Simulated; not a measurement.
# V_Li (site 1) in Li5SbO5 (C2/m), charge 0, part 2 of 2

One charge state (0) of a vacancy in Li5SbO5 (C2/m), run in a cell of 88 host atoms with 1 Li taken out.

Plane-wave PAW DFT, PBEsol and r2SCAN; relaxation and single points of a defect supercell.

So far: The structure; Relaxing the atoms, PBEsol.

## Step 2: Relaxing the atoms, PBEsol (continued)

Level of this step: plane-wave PAW DFT, PBEsol; relaxation of all atoms of a defect supercell.

The steps of the relaxation:

| step | energy less that of the first step (eV) | largest force component (eV/Å) |
| --- | --- | --- |
| 1 | 0.0000 | 2.9233 |
| 2 | -1.2196 | 0.7321 |
| 3 | -1.4901 | 0.1902 |
| 4 | -1.5620 | 0.0997 |
| 5 | -1.5655 | 0.0372 |
| 6 | -1.5662 | 0.0122 |
| 7 | -1.5665 | 0.0174 |
| 8 | -1.5668 | 0.0227 |
| 9 | -1.5670 | 0.0168 |
| 10 | -1.5670 | 0.0168 |
| 11 | -1.5673 | 0.0122 |
| 12 | -1.5677 | 0.0242 |
| 13 | -1.5684 | 0.0655 |
| 14 | -1.5693 | 0.0482 |
| 15 | -1.5743 | 0.0524 |
| 16 | -1.5742 | 0.0320 |
| 17 | -1.5743 | 0.0524 |
| 18 | -1.5742 | 0.0320 |
| 19 | -1.5755 | 0.0085 |

Relaxation steps 16, 18 were tried and not accepted.

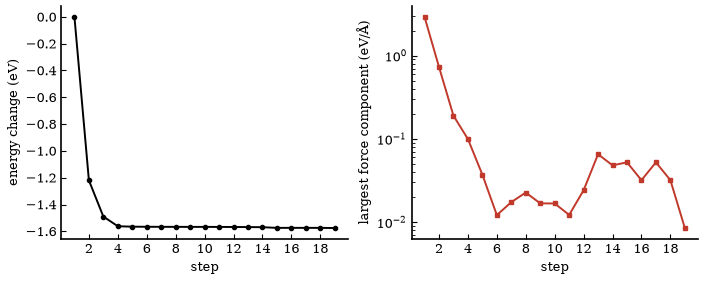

Energy and largest force along the relaxation.

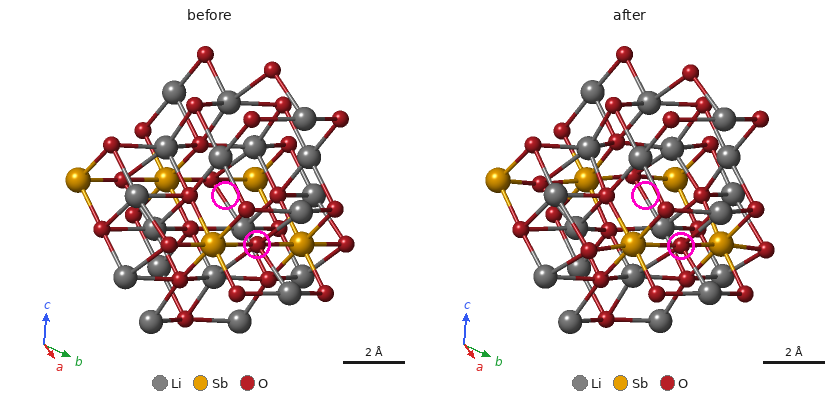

Before and after: the atoms that start within 5 Å of the centre. O84, which moves most, is ringed if it is among them. A ring with no atom in it marks the empty centre.

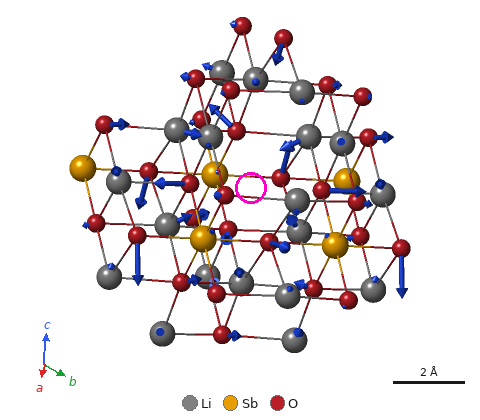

Displacements in the relaxation from the typed sites near the centre, exaggerated, the mean shift taken out; the longest in the cell stands for 0.20 Å. A ring marks the centre wherever it is empty.

The atoms that moved most (Å, from the sites as typed, ahead of the random displacement, the mean shift of all atoms taken out):

| atom | dx | dy | dz | length |
| --- | --- | --- | --- | --- |
| O84 | 0.190 | 0.001 | 0.055 | 0.198 |
| O19 | 0.092 | 0.004 | -0.163 | 0.187 |
| O41 | 0.035 | -0.004 | 0.165 | 0.169 |
| O63 | -0.033 | 0.004 | -0.165 | 0.168 |
| O44 | 0.025 | 0.162 | 0.013 | 0.165 |
| O66 | 0.030 | -0.153 | 0.008 | 0.156 |
| O52 | 0.007 | 0.001 | 0.154 | 0.154 |
| O30 | -0.023 | -0.002 | -0.151 | 0.153 |

The largest force component ends at 0.0085 eV/Å, within the tolerance of 0.02 eV/Å. The energy fell by 1.58 eV, counted from the randomly displaced start.

Neighbours of the ideal centre at the end:

| atom | distance (Å) |
| --- | --- |
| O73 | 2.108 |
| O86 | 2.187 |
| O66 | 2.214 |
| O44 | 2.215 |
| O84 | 2.387 |
| Li25 | 2.532 |
| Li47 | 2.547 |
| Li38 | 2.564 |
| Li60 | 2.599 |

## Step 3: Single point on the relaxed structure

The relaxed structure is kept and the sampling changed to a 2×2×2 shifted mesh. This run also reports how far each state near the gap is spread, and the spin density at the nuclei.

The sampling is now a 2×2×2 shifted mesh.

Contents of q0_M1.point/input.yaml:

```yaml
crystal:
  checkpoint: "../q0_M1.relax.run"
  host: checkpoint
basis:
  ecutwfc: 420
  xc_grid: 2
hamiltonian:
  xc: pbesol
kpoints:
  mp_grid: { grid: [2, 2, 2], shift: [0.5, 0.5, 0.5] }
magnetization:
  spin_polarized: true
  initial_magnetization: 1
  spin_locking: { lock_magnetization: hard }
scf:
  occupations: { method: fermi_dirac, width: 0.01 }
  max_iter: 80
output:
  forces: true
  eigenvalues: true
  charged_corrections:
    epsilon: [3.28, 3.42, 3.24]
    static_epsilon: [[14.06, 0.0, 0.71], [0.0, 11.71, 0.0], [0.71, 0.0, 10.3]]
    defect_position: [0.655726, 0.655726, 0.569986]
  eigenstates: { localisation: true }
  populations: true
  efg: {}
checkpoint:
  read: "../q0_M1.relax.run"
  write: "../q0_M1.point.run"
  compress: false
  write_wavefunctions: false
  write_every: 100000
```

Started as:

```sh
$ dft run input.yaml --threads 4 --pin off --max-ram 7536MiB --backend cpu --events-out ev --progress --plain --runs-dir out
```

Numbers of over 12 decimals in the logs are rounded to 6 here.

The program printed:

```text
[...]
crystal.checkpoint: the structure is that of <dir>, a `relax` run, at its step 19: its result, under pbesol at a charge of 0 e; 87 atoms read, 0 with a starting moment; crystal.structure_sha256 for this input is
Sb: output.efg is read without spin–orbit coupling, which moves field gradients at and beside such atoms by some per cent and up to a factor of two; PAW files take it under magnetization.noncollinear and magnetization.spin_orbit
[...]
Crystal: 87 atoms, lattice volume = 855.080 Å³
Basis set: ecut = 420 eV, 16739 PW (Γ), exchange–correlation on 144×144×160 points (8 copies of the dense FFT grid, shifted against one another)
Bands: 326, of which v1, the nominal top of the filled ones, is band 239 counted from 1 (238 counted from 0)
Symmetry: 1 space group operations
[...]
k-points: 4 of 8 (time reversal used)
[...]
Stability of the state it starts from, as read at its close in the collinear treatment: not read negative (Ritz values of 1 − χ₀K, real part plus size of imaginary part, from 0.95 to 1.1, by its mixing steps under no symmetry); [...]
Starting moments: Σ|m| = 1 μB on 87 of 87 sites; this step starts from the density that it was given
[...]
iter 1 solved again at ethr=2.32e-5 eV; its pass at ethr=3.10e-3 eV (dr2=1.11e-1 eV) is discarded
SCF iter   1: F=—  HF=-81677.559599 eV  |F-HF|=—  |Δ(HF+E_count)|=         —  Δρ=3.06e-3 (↑4.41e-4 ↓3.06e-3)  dr2=1.10e-1  dr2_m=1.79e-2  M=1.000 μB ∫|m|=1.116 μB  β_m=0.30  ethr=2.32e-5  ⟨swp⟩=12.0  Hψ=21046  notcnv=0  defer=49
[...]
spin=Collinear: Kerker preconditioning applied to the charge; magnetization (m = ρ↑ − ρ↓) channel mixes plain (no charge-response kernel on spin).
SCF iter   2: F=—  HF=-81677.552237 eV  |F-HF|=—  |Δ(HF+E_count)|=   7.36e-3  Δρ=1.11e-3 (↑5.21e-4 ↓1.11e-3)  dr2=1.82e-2  dr2_m=3.04e-3  M=1.000 μB ∫|m|=1.110 μB  β_m=0.36  ethr=2.30e-5  ⟨swp⟩=2.5  Hψ=3169  notcnv=0  defer=212
[...]
SCF iter  21: F=-81677.548050 eV  HF=-81677.548050 eV  |F-HF|=2.56e-9  |Δ(HF+E_count)|=   1.44e-9  Δρ=4.24e-7 (↑1.47e-7 ↓4.24e-7)  dr2=4.38e-9  dr2_m=3.17e-10  M=1.000 μB ∫|m|=1.108 μB  ethr=3.86e-12  ⟨swp⟩=2.0  Hψ=4446  notcnv=0
SCF 1 converged in 21 iterations: F = -81677.548050 eV  dr2 = 4.38e-9
[...]
SCF converged after 21 iterations
[...]
Magnetization: 1.0000 μB (239.0000 up, 238.0000 down)
Absolute magnetization: 1.1081 μB (∫|ρ↑−ρ↓|, with the PAW one-centre terms)
[...]
Per-site moments (μB) at R_I (Å): [(-0.000110103, 0.796066), (2.358964104942038e-5, 0.796248), (0.000538032, 0.825111), [... 84 left out ...]
Free energy (F): -81677.548050 eV
[...]
Internal energy: -81677.539056 eV  (E = F + TS)
E sigma→0 (E₀):  -81677.543553 eV
Entropy (-TS):   -0.008995 eV (-0.103 meV/atom)
Fermi energy:    4.809886 (↑ 6.491322, ↓ 4.809886) eV
[...]
--- Forces (eV/Å), atoms counted from 1 ---
  atom   1  Li     0.01943009     0.00295825     0.01993922
  atom   2  Li     0.00078439     0.00032306     0.00059227
  [... 22 atoms left out ...]
  atom  25  Li     0.01411721    -0.00143911     0.01945862
  [... 12 atoms left out ...]
  atom  38  Li     0.03595007    -0.01777424    -0.01443678
  [... 5 atoms left out ...]
  atom  44  O      0.03062841    -0.01291701    -0.00108536
  [... 2 atoms left out ...]
  atom  47  Li     0.01810586     0.00206586     0.02211208
  [... 12 atoms left out ...]
  atom  60  Li     0.02921405     0.01953159    -0.02286546
  [... 5 atoms left out ...]
  atom  66  O      0.03769893     0.00877517    -0.00600180
  atom  67  Li     0.01128866    -0.00130528     0.01429105
  [... 5 atoms left out ...]
  atom  73  O     -0.03011330    -0.00309796     0.04009117
  [... 10 atoms left out ...]
  atom  84  O     -0.01132683     0.01118765     0.01506111
  [... 1 atom left out ...]
  atom  86  O     -0.08379614     0.00966092    -0.07382696
  [... 1 atom left out ...]
  max |Σ_I F_I| component: 3.03e-5 eV/Å
--- PAW observables at the nuclei: V_zz in 10²¹ V/m², potentials from the cell's mean, atoms counted from 1 ---
  [... 48 lines on atoms farther from the defect left out ...]
  atom  25  Li V_zz =    -0.134414   η = 0.2191   by run symmetry: allowed
            electrostatic potential = -169.427676 V   contact ρ = 93.051654 e/Å³   contact ρ_s (e/Å³): all electrons -0.002177, valence -0.002158
  [... 24 lines on atoms farther from the defect left out ...]
  atom  38  Li V_zz =    +0.071883   η = 0.7866   by run symmetry: allowed
[...]
atom  44  O  V_zz =    +8.141006   η = 0.2333   by run symmetry: allowed
[...]
atom  47  Li V_zz =    -0.098203   η = 0.9045   by run symmetry: allowed
[...]
atom  60  Li V_zz =    -0.156411   η = 0.2925   by run symmetry: allowed
[...]
atom  66  O  V_zz =    +8.072503   η = 0.1887   by run symmetry: allowed
[...]
atom  67  Li V_zz =    -0.154372   η = 0.2155   by run symmetry: allowed
[...]
atom  73  O  V_zz =    +7.699341   η = 0.0968   by run symmetry: allowed
[...]
atom  84  O  V_zz =   +10.506946   η = 0.1299   by run symmetry: allowed
[...]
atom  86  O  V_zz =    +7.294312   η = 0.3180   by run symmetry: allowed
[...]
--- Band table (eV; the first three rows and the last of 8) ---
[...]
[... further k-points left out ...]
--- Löwdin populations: 87 sites ---
  site symbol       q [e]    m [muB]
     0     Li      2.2586    -0.0006
     1     Li      2.2450    -0.0003
  [... 22 atoms left out ...]
    24     Li      2.2625    -0.0007
  [... 12 atoms left out ...]
    37     Li      2.2566    -0.0009
  [... 5 atoms left out ...]
    43      O      7.0467     0.0549
  [... 2 atoms left out ...]
    46     Li      2.2617    -0.0007
  [... 12 atoms left out ...]
    59     Li      2.2589    -0.0009
  [... 5 atoms left out ...]
    65      O      7.0401     0.0575
    66     Li      2.2571    -0.0007
  [... 5 atoms left out ...]
    72      O      7.0244     0.0765
  [... 10 atoms left out ...]
    83      O      6.9261     0.0705
  [... 1 atom left out ...]
    85      O      6.9960     0.1174
  [... 1 atom left out ...]
  spilling = 0.009389 (of n_electrons = 477.000000)
```

The job ended after 5.8 min (4 threads of Arm Neoverse V1, shared host; peak memory 5.6 GiB).

Under PBEsol at a 2×2×2 shifted mesh the largest force component on this structure is 0.09 eV/Å.

States next to the filling edge at the first k-point, on the run's own zero (eigenstates.tsv). The participation number counts the atoms that a state is spread over, of 87; bands count from 0.

| spin | band | energy (eV) | occupation | participation | largest share on | share |
| --- | --- | --- | --- | --- | --- | --- |
| down | 232 | 4.698 | 1.00 | 16.4 | O74 | 0.13 |
| down | 233 | 4.707 | 1.00 | 18.8 | O30 | 0.10 |
| down | 234 | 4.749 | 1.00 | 13.0 | O63 | 0.13 |
| down | 235 | 4.766 | 0.99 | 14.5 | O84 | 0.13 |
| down | 236 | 4.782 | 0.94 | 32.3 | O86 | 0.07 |
| down | 237 | 4.787 | 0.91 | 28.0 | O41 | 0.07 |
| down | 238 | 4.914 | 0.00 | 14.3 | O19 | 0.13 |
| down | 239 | 8.445 | 0.00 | 58.2 | Sb6 | 0.04 |
| down | 240 | 8.812 | 0.00 | 45.1 | Sb82 | 0.05 |
| down | 241 | 8.847 | 0.00 | 40.3 | Sb6 | 0.06 |
| down | 242 | 9.121 | 0.00 | 40.5 | Sb39 | 0.06 |
| up | 233 | 4.681 | 1.00 | 21.1 | O63 | 0.08 |
| up | 234 | 4.702 | 1.00 | 26.3 | O74 | 0.06 |
| up | 235 | 4.709 | 1.00 | 27.0 | O21 | 0.06 |
| up | 236 | 4.732 | 1.00 | 38.9 | O65 | 0.04 |
| up | 237 | 4.757 | 1.00 | 23.6 | O19 | 0.09 |
| up | 238 | 4.762 | 1.00 | 25.0 | O41 | 0.08 |
| up | 239 | 8.432 | 0.00 | 58.9 | Sb6 | 0.04 |
| up | 240 | 8.794 | 0.00 | 48.1 | Sb82 | 0.05 |
| up | 241 | 8.833 | 0.00 | 42.7 | Sb6 | 0.06 |
| up | 242 | 9.101 | 0.00 | 41.7 | Sb39 | 0.05 |
| up | 243 | 9.971 | 0.00 | 26.1 | Li13 | 0.09 |

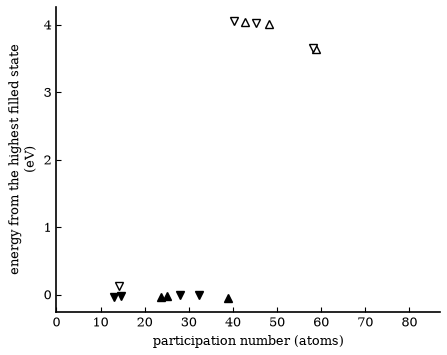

States next to the filling edge at the first k-point: energy against spread. Filled marks are occupied, open marks empty; triangles up and down are the spins.

Valence electrons by atom (Löwdin), nearest atoms first, with the excess over far atoms of the same element, which can also hold differences between inequivalent host sites (the log counts sites from 0):

| atom | distance from the centre (Å) | electrons | excess |
| --- | --- | --- | --- |
| O73 | 2.11 | 7.024 | -0.023 |
| O86 | 2.19 | 6.996 | -0.051 |
| O66 | 2.21 | 7.040 | -0.007 |
| O44 | 2.22 | 7.047 | 0.000 |
| O84 | 2.39 | 6.926 | -0.121 |
| Li25 | 2.53 | 2.262 | 0.004 |
| Li47 | 2.55 | 2.262 | 0.003 |
| Li38 | 2.56 | 2.257 | -0.002 |

The largest moments in the atoms' spheres: O86 0.10, O19 0.09, O9 0.08, O73 0.06, O84 0.06, O29 0.05 μB.

Isotropic hyperfine couplings from the contact spin densities (Fermi contact term with core polarisation, no dipolar part), the largest:

| atom | isotope | distance from the centre (Å) | contact spin density (e/Å³) | A (MHz) |
| --- | --- | --- | --- | --- |
| Sb82 | 121Sb | 2.84 | -0.478 | -76.3 |
| Sb39 | 121Sb | 2.98 | -0.287 | -45.9 |
| Sb61 | 121Sb | 2.98 | -0.265 | -42.3 |
| Sb72 | 121Sb | 6.32 | -0.205 | -32.7 |
| Sb17 | 121Sb | 4.93 | -0.122 | -19.5 |
| Sb50 | 121Sb | 5.13 | -0.0660 | -10.5 |
| Sb28 | 121Sb | 5.14 | -0.0568 | -9.1 |
| Sb6 | 121Sb | 6.91 | -0.0367 | -5.8 |
| O86 | 17O | 2.19 | 0.0326 | -2.9 |
| O19 | 17O | 4.67 | 0.0318 | -2.9 |

## Step 4: Levels and charges at this geometry, r2SCAN

r2SCAN on the same structure is run to see how far the result rests on the functional, though not on the errors that semilocal functionals share; the sampling changes too, to one point at (¼, ¼, ¼), so differences hold both changes. This run also reports how far each state near the gap is spread, and the spin density at the nuclei.

The sampling is now one point at (¼, ¼, ¼).

q0_M1.r2scan/input.yaml, as its differences from q0_M1.point/input.yaml of step 3:

```diff
@@ -4,8 +4,8 @@
 basis:
-  ecutwfc: 420
+  ecutwfc: 500
   xc_grid: 2
 hamiltonian:
-  xc: pbesol
+  xc: r2scan
 kpoints:
-  mp_grid: { grid: [2, 2, 2], shift: [0.5, 0.5, 0.5] }
+  mp_grid: { grid: [1, 1, 1], shift: [0.25, 0.25, 0.25] }
 magnetization:
@@ -28,4 +28,3 @@
 checkpoint:
-  read: "../q0_M1.relax.run"
-  write: "../q0_M1.point.run"
+  write: "../q0_M1.r2scan.run"
   compress: false
```

The program printed:

```text
[...]
Warning: This run holds its total moment fixed (magnetization.spin_locking.lock_magnetization: hard) and mixes its density by anderson or broyden (scf.mixing.algorithm, typed or taken by auto). [...]
[...]
Crystal: 87 atoms, lattice volume = 855.080 Å³
Basis set: ecut = 500 eV, 21709 PW (Γ), exchange–correlation on 160×160×180 points (8 copies of the dense FFT grid, shifted against one another)
Bands: 326, of which v1, the nominal top of the filled ones, is band 239 counted from 1 (238 counted from 0)
Symmetry: 1 space group operations
[...]
k-points: 1
[...]
Starting moments: Σ|m| = 1 μB on 87 of 87 sites
[...]
atom  86  O  V_zz =    +6.704956   η = 0.7076   by run symmetry: allowed
[...]
--- Band table (eV) ---
[...]
--- Löwdin populations: 87 sites ---
  site symbol       q [e]    m [muB]
     0     Li      2.2414    -0.0005
     1     Li      2.2322    -0.0003
[...]
24     Li      2.2457    -0.0007
[...]
37     Li      2.2397    -0.0012
[...]
43      O      7.0847     0.0727
[...]
46     Li      2.2450    -0.0008
  [... 12 atoms left out ...]
    59     Li      2.2427    -0.0014
  [... 5 atoms left out ...]
    65      O      7.0768     0.0779
    66     Li      2.2406    -0.0008
  [... 5 atoms left out ...]
    72      O      7.0709     0.0790
  [... 10 atoms left out ...]
    83      O      6.9740     0.0770
  [... 1 atom left out ...]
    85      O      7.0317     0.1449
  [... 1 atom left out ...]
  spilling = 0.008957 (of n_electrons = 477.000000)
[key lines of the parts left out:]
SCF converged after 23 iterations
Magnetization: 1.0000 μB (239.0000 up, 238.0000 down)
Free energy (F): -82807.136786 eV
Fermi energy:    4.562671 (↑ 6.629366, ↓ 4.562598) eV
```

Wall time 3 min (4 threads); peak memory 4 GiB; 12 min of CPU time.

Under r2SCAN at one point at (¼, ¼, ¼) the largest force component on this structure is 0.23 eV/Å, so it isn't at rest in these settings.

Under r2SCAN at one point at (¼, ¼, ¼), the highest filled state is spin down, spread over 31 of 87 atoms, and the lowest empty one, 0.12 eV above it, is spin down, spread over 16 of 87 atoms.

The largest moments in the atoms' spheres: O86 0.12, O19 0.11, O9 0.10, O29 0.08, O51 0.07, O84 0.07 μB.

Isotropic hyperfine couplings from the contact spin densities (Fermi contact term with core polarisation, no dipolar part), the largest:

| atom | isotope | distance from the centre (Å) | contact spin density (e/Å³) | A (MHz) |
| --- | --- | --- | --- | --- |
| Sb82 | 121Sb | 2.84 | -0.537 | -85.6 |
| Sb39 | 121Sb | 2.98 | -0.324 | -51.7 |
| Sb61 | 121Sb | 2.98 | -0.294 | -46.9 |
| Sb72 | 121Sb | 6.32 | -0.279 | -44.5 |
| Sb17 | 121Sb | 4.93 | -0.0885 | -14.1 |

From the caveats of place-levels on the PBEsol run of this state at a 2×2×2 shifted mesh, each cut to its opening words:

- charge 0 (1 μB): its displacements don't fall off away from the defect: farther atoms stand 0.065 Å off the host's places

## Step 5: Outcome

```
charge                                                                     : 0
total moment                                                               : 1.00 μB, locked in the input
energy gained in the first finished relaxation of this state as set up     : 1.58 eV, from the randomly displaced start
largest displacement from the ideal sites (PBEsol)                         : 0.20 Å
atoms nearest to the centre (PBEsol)                                       : O 2.11, O 2.19, O 2.21, O 2.22, O 2.39, Li 2.53, Li 2.55, Li 2.56 Å
states at the filling edge (PBEsol, 2×2×2 shifted mesh)                    : filled in part
largest moment in an atom's sphere (PBEsol, 2×2×2 shifted mesh)            : 0.10 μB on O86; 1 other comes within a tenth of that
highest filled state at the first k-point (r2SCAN, one point at (¼, ¼, ¼)) : spin down, spread over 31 of 87 atoms
lowest empty state at the first k-point (r2SCAN, one point at (¼, ¼, ¼))   : 0.12 eV above it, spin down, spread over 16 of 87 atoms
largest moment in an atom's sphere (r2SCAN, one point at (¼, ¼, ¼))        : 0.12 μB on O86
```

In words: At charge 0 the cell relaxes by 1.58 eV from its start (a figure that depends in part on that start) in its first finished relaxation; after the last one (PBEsol) atoms stand up to 0.20 Å from the ideal sites; at the first k-point (r2SCAN, one point at (¼, ¼, ¼)) the highest filled state is spread over 31 of 87 atoms and the lowest empty one lies 0.12 eV above it. place-levels (PBEsol) holds charge 0 at 1 μB, and puts (+1/0) at 0.00 eV (with band filling) and (0/−1) at 0.13 eV above the valence top, with a gap of 3.13 eV. The energy fell by 1.575 eV from the randomly displaced start; against the sites as typed, O84 ends farthest off, by 0.20 Å, once the mean shift is taken out. Under PBEsol at a 2×2×2 shifted mesh, some levels at the filling edge are filled in part, under a smearing of 0.01 eV. Limits (PBEsol results): the images are only 8.1 Å apart; PBEsol makes the gap too small and tends to spread out bound carriers; spin–orbit coupling, which can matter with heavy atoms, is left out.

[Logs are printed without paths, hosts, clocks, repeated set-up lines and the standing remarks that a program may print on its own settings, such as how far it seeks lower states.]

[Hosts, paths, dates, database ids (printed as entryN), source tags and the programs' standing remarks are cut or masked in the printed files.]

[A defect's name tells the site on which it was built; relaxed atoms can leave that site.]

[For some hosts the program warned that the k-mesh of the response run may be too coarse for force constants and the static dielectric constant; such warnings are not shown here.]
